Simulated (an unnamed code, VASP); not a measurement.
## EuO: VASP beside the unnamed code

Wanted: the spread between two codes on one cell, functional and k mesh. The cell comes out of the VASP series on this material, whose earlier steps may have relaxed, scaled or displaced it; both programs get it as it stands.

Main program and level: unnamed code; plane waves, with VASP 6.6.1 beside it; relaxation of cell and atoms at LDA and relaxation of cell and atoms at LDA, DFT+U.

## (1) Starting point

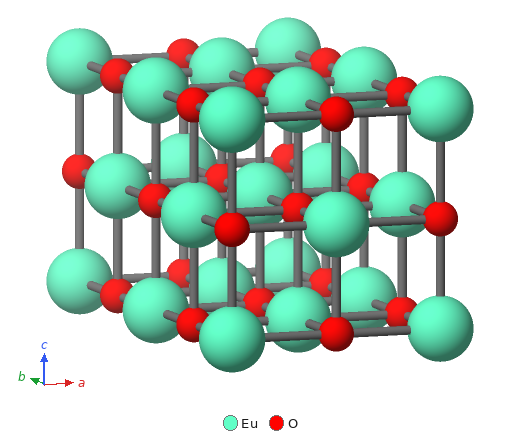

The cell as given, slightly off an axis (europium green, oxygen red). 1×2×1 cells are drawn. This picture shows the conventional cell, with its axes. Some periodic images of atoms are drawn too.

Coordinates:

```cif
data_structure
_symmetry_space_group_name_H-M 'Fm-3m'
_symmetry_Int_Tables_number 225
_cell_length_a 4.9053
_cell_length_b 4.9053
_cell_length_c 4.9053
_cell_angle_alpha 90.000
_cell_angle_beta 90.000
_cell_angle_gamma 90.000
_cell_volume 118.03
loop_
_atom_site_label
_atom_site_type_symbol
_atom_site_symmetry_multiplicity
_atom_site_Wyckoff_symbol
_atom_site_fract_x
_atom_site_fract_y
_atom_site_fract_z
_atom_site_occupancy
Eu1 Eu 4 a 0.00000 0.00000 0.00000 1
O1 O 4 b 0.50000 0.00000 0.00000 1
```

## (2) VASP: relaxation of cell and atoms, LDA

The relaxed volume is the usual yardstick between codes: its relative difference is about their pressure difference at one cell divided by the bulk modulus.

Lines of VASP's logs that name or quote its potential files are left out.

INCAR

```
SYSTEM = EuO
PREC = Accurate
ENCUT = 520
EDIFF = 1E-06
NELM = 150
ISMEAR = 1
SIGMA = 0.15
LREAL = .FALSE.
ALGO = Normal
GGA = CA
NBANDS = 23
ISPIN = 2
MAGMOM = 7 0
LMAXMIX = 6
AMIX = 0.2
BMIX = 1E-04
AMIX_MAG = 0.8
BMIX_MAG = 1E-04
LORBIT = 11
LWAVE = .FALSE.
LCHARG = .FALSE.
KPAR = 4
IBRION = 2
NSW = 50
ISIF = 3
EDIFFG = -0.006
```

POSCAR

```
EuO
1.0
    0.0000000000      2.4526657330      2.4526657330
    2.4526657330      0.0000000000      2.4526657330
    2.4526657330      2.4526657330      0.0000000000
Eu O
1 1
Direct
    0.0000000000      0.0000000000      0.0000000000
    0.5000000000      0.5000000000      0.5000000000
```

KPOINTS

```
Automatic mesh
0
Gamma
16 16 16
0 0 0
```

PAW data sets: Eu and O (PBE family, release 64).

Started as:

```console
$ mpirun -np 4 vasp_std
```

Numbers of over 12 decimals in the logs are rounded to 6 here.

Log:

```text
[banner, memory and clock lines left out]
running    4 mpi-ranks, on    1 nodes
 distrk:  each k-point on    1 cores,    4 groups
 distr:  one band on    1 cores,    1 groups

 POSCAR found type information on POSCAR EuO
 POSCAR found :  2 types and       2 ions
|                                                                             |
|               ----> ADVICE to this user running VASP <----                  |
|                                                                             |
|     You enforced a specific xc type in the INCAR file but a different       |
|     [... a line on the potential file left out ...]
|     I HOPE YOU KNOW WHAT YOU ARE DOING!                                     |
|                                                                             |

 LDA part: xc-table for (Slater(with rela. corr.)+CA(PZ))
 , standard interpolation
 POSCAR, INCAR and KPOINTS ok, starting setup
 FFT: planning ... GRIDC
 FFT: planning ... GRID_SOFT
 FFT: planning ... GRID
 WAVECAR not read
 entering main loop
       N       E                     dE             d eps       ncg     rms          rms(c)
DAV:   1     0.135407564001E+03    0.13541E+03   -0.87504E+03 18839   0.481E+03
DAV:   2    -0.614349867510E+01   -0.14155E+03   -0.12337E+03 18479   0.412E+02
DAV:   3    -0.204510296210E+02   -0.14308E+02   -0.13948E+02 18301   0.103E+02
DAV:   4    -0.224855785953E+02   -0.20345E+01   -0.19960E+01 25381   0.231E+01
DAV:   5    -0.225383082361E+02   -0.52730E-01   -0.52523E-01 19515   0.545E+00    0.339E+01
DAV:   6    -0.234508599087E+02   -0.91255E+00   -0.65979E+00 22491   0.453E+01    0.280E+01
DAV:   7    -0.233155661551E+02    0.13529E+00   -0.10879E+00 20190   0.159E+01    0.215E+01
DAV:   8    -0.232662673722E+02    0.49299E-01   -0.18782E-01 22336   0.585E+00    0.158E+01
DAV:   9    -0.232417773219E+02    0.24490E-01   -0.69991E-02 22724   0.577E+00    0.546E+00
DAV:  10    -0.232344411264E+02    0.73362E-02   -0.61721E-02 21017   0.492E+00    0.566E-01
DAV:  11    -0.232341381842E+02    0.30294E-03   -0.66526E-03 21764   0.111E+00    0.577E-01
DAV:  12    -0.232340608259E+02    0.77358E-04   -0.24654E-04 23505   0.102E-01    0.498E-01
DAV:  13    -0.232338739969E+02    0.18683E-03   -0.55578E-05 20602   0.947E-02    0.401E-01
DAV:  14    -0.232336536962E+02    0.22030E-03   -0.27519E-04 18009   0.216E-01    0.185E-01
DAV:  15    -0.232336469842E+02    0.67119E-05   -0.22091E-05 21095   0.407E-02    0.681E-02
DAV:  16    -0.232336469989E+02   -0.14696E-07   -0.13341E-06 12924   0.129E-02
   1 F= -.23233647E+02 E0= -.23237409E+02  d E =-.232336E+02  mag=     6.8260
 curvature:   0.00 expect dE= 0.000E+00 dE for cont linesearch  0.000E+00
 trial: gam= 0.00000 g(F)=  0.463E-59 g(S)=  0.568E-05 ort = 0.000E+00 (trialstep = 0.100E+01)
 search vector abs. value=  0.568E-05
 reached required accuracy - stopping structural energy minimisation
```

OUTCAR, selected parts (step 2):

```text
ion  position               nearest neighbor table
   1  0.000  0.000  0.000-   2 2.45   2 2.45   2 2.45   2 2.45   2 2.45   2 2.45
   2  0.500  0.500  0.500-   1 2.45   1 2.45   1 2.45   1 2.45   1 2.45   1 2.45

  LATTYP: Found a face centered cubic cell.
 ALAT       =     4.9053314660

 Subroutine GETGRP returns: Found 48 space group operations
 (whereof 48 operations were pure point group operations)

The static configuration has the point symmetry O_h .

 Found    145 irreducible k-points:

   k-points           NKPTS =    145   k-points in BZ     NKDIM =    145   number of bands    NBANDS=     23

   dimension x,y,z NGX =    28 NGY =   28 NGZ =   28
   dimension x,y,z NGXF=    56 NGYF=   56 NGZF=   56

   ENCUT  =  520.0 eV  38.22 Ry    6.18 a.u.   6.45  6.45  6.45*2*pi/ulx,y,z

   NELECT =      23.0000    total number of electrons

 k-points in reciprocal lattice and weights: Automatic mesh
   0.00000000  0.00000000  0.00000000       0.000
   0.06250000  0.00000000  0.00000000       0.002
   0.12500000  0.00000000  0.00000000       0.002
   0.18750000  0.00000000  0.00000000       0.002
   0.25000000  0.00000000  0.00000000       0.002
   0.31250000  0.00000000  0.00000000       0.002
   0.37500000  0.00000000  0.00000000       0.002
   0.43750000  0.00000000  0.00000000       0.002
   0.50000000  0.00000000  0.00000000       0.001
[...]
-0.31250000  0.50000000  0.18750000       0.003
  -0.25000000  0.50000000  0.25000000       0.001

 average (electrostatic) potential at core
       1 -37.4491       2 -70.7416

 E-fermi :   5.2086

 spin component 1
 k-point     1 :       0.0000    0.0000    0.0000
  band No.  band energies     occupation
    ...
      8       0.9321      1.00000
      9       4.4566      1.00000
     10       4.9945      1.03074
     11       4.9945      1.03074
     12       4.9945      1.03074
     13       5.3828     -0.03478
     14       5.3828     -0.03478
     15       5.3828     -0.03478
     16       5.7335     -0.00000
     17       6.8184     -0.00000
    ...

 k-point     2 :       0.0625    0.0000    0.0000
  band No.  band energies     occupation
    ...
      8       0.8744      1.00000
      9       4.4473      1.00000
     10       4.9702      1.02358
     11       4.9702      1.02358
     12       4.9950      1.03086
     13       5.3057      0.05983
     14       5.3405     -0.00767
     15       5.3405     -0.00767
     16       5.9754     -0.00000
     17       6.8574     -0.00000
    ...

 k-point     3 :       0.1250    0.0000    0.0000
  band No.  band energies     occupation
    ...
      9       4.4265      1.00000
     10       4.9116      1.00852
     11       4.9116      1.00852
     12       4.9962      1.03116
     13       5.1838      0.63781
     14       5.2434      0.30958
     15       5.2434      0.30958
     16       6.5682     -0.00000
     17       6.9567     -0.00000
     18       7.2656     -0.00000
    ...

 k-point     4 :       0.1875    0.0000    0.0000
  band No.  band energies     occupation
    ...
     11       4.8433      1.00154
     12       4.9980      1.03162
     13       5.0800      1.00331
     14       5.1388      0.85043
     15       5.1388      0.85043
     16       7.0919     -0.00000
     17       7.3888     -0.00000
     18       7.7505     -0.00000
     19       7.7505     -0.00000
     20      10.6203      0.00000
    ...

 k-point     5 :       0.2500    0.0000    0.0000
  band No.  band energies     occupation
    ...
     11       4.7814      1.00021
     12       5.0001      1.03213
     13       5.0099      1.03412
     14       5.0523      1.02895
     15       5.0523      1.02895
     16       7.2542     -0.00000
     17       8.3374      0.00000
     18       8.3400      0.00000
     19       8.3400      0.00000
     20      11.3914      0.00000
    ...

 k-point     6 :       0.3125    0.0000    0.0000
  band No.  band energies     occupation
    ...
     11       4.7324      1.00003
     12       4.9698      1.02343
     13       4.9899      1.02949
     14       4.9899      1.02949
     15       5.0022      1.03262
     16       7.4388     -0.00000
     17       8.9711      0.00000
     18       8.9711      0.00000
     19       9.3155      0.00000
     20      12.2153      0.00000
    ...

  Total        0.0088602      0.0088602      0.0088602     -0.0000000     -0.0000000      0.0000000
  in kB        0.4810702      0.4810702      0.4810702     -0.0000000     -0.0000000      0.0000000
  external PRESSURE =       0.4810702 kB  Pullay stress =       0.0000000 kB

  energy-cutoff  :      520.00
  volume of cell :       29.51
      direct lattice vectors                 reciprocal lattice vectors
     0.000000000  2.452665733  2.452665733    -0.203859822  0.203859822  0.203859822
     2.452665733  0.000000000  2.452665733     0.203859822 -0.203859822  0.203859822
     2.452665733  2.452665733  0.000000000     0.203859822  0.203859822 -0.203859822

 POSITION                                       TOTAL-FORCE (eV/Angst)
 -----------------------------------------------------------------------------------
      0.00000      0.00000      0.00000        -0.000000     -0.000000     -0.000000
      2.45267      2.45267      2.45267         0.000000      0.000000      0.000000
 -----------------------------------------------------------------------------------
    total drift:                                0.000000      0.000000      0.000000

  FREE ENERGIE OF THE ION-ELECTRON SYSTEM (eV)
  ---------------------------------------------------
  free  energy   TOTEN  =       -23.2336469989 eV

  energy  without entropy=      -23.2449339423  energy(sigma->0) =      -23.23740931

 reached required accuracy - stopping structural energy minimisation

 total charge
# of ion       s       p       d       f       tot
--------------------------------------------------
    1        2.030   5.723   0.526   6.549  14.828
    2        1.546   3.418   0.000   0.000   4.964
--------------------------------------------------
tot          3.576   9.141   0.526   6.549  19.792

 magnetization (x)
# of ion       s       p       d       f       tot
--------------------------------------------------
    1       -0.007  -0.076   0.138   6.465   6.520
    2       -0.005  -0.075   0.000   0.000  -0.081
--------------------------------------------------
tot         -0.012  -0.152   0.138   6.465   6.440

[... 6 further parts left out ...]
```

CONTCAR:

```
EuO
   1.00000000000000
     0.0000000000000000    2.4526657329999999    2.4526657329999999
     2.4526657329999999    0.0000000000000000    2.4526657329999999
     2.4526657329999999    2.4526657329999999    0.0000000000000000
  Eu              O
     1     1
Direct
     0.0000000000000000    0.0000000000000000    0.0000000000000000
     0.5000000000000000    0.5000000000000000    0.5000000000000000
```

[end of part 1 of 2]

[Lines on the potential files, build, host, timing and source positions are cut from VASP's logs without a mark.]

[Logs are printed without paths, hosts, clocks, repeated set-up lines and the standing remarks that a program may print on its own settings, such as how far it seeks lower states.]

[Hosts, paths, dates, database ids (printed as entryN), source tags and the programs' standing remarks are cut or masked in the printed files.]
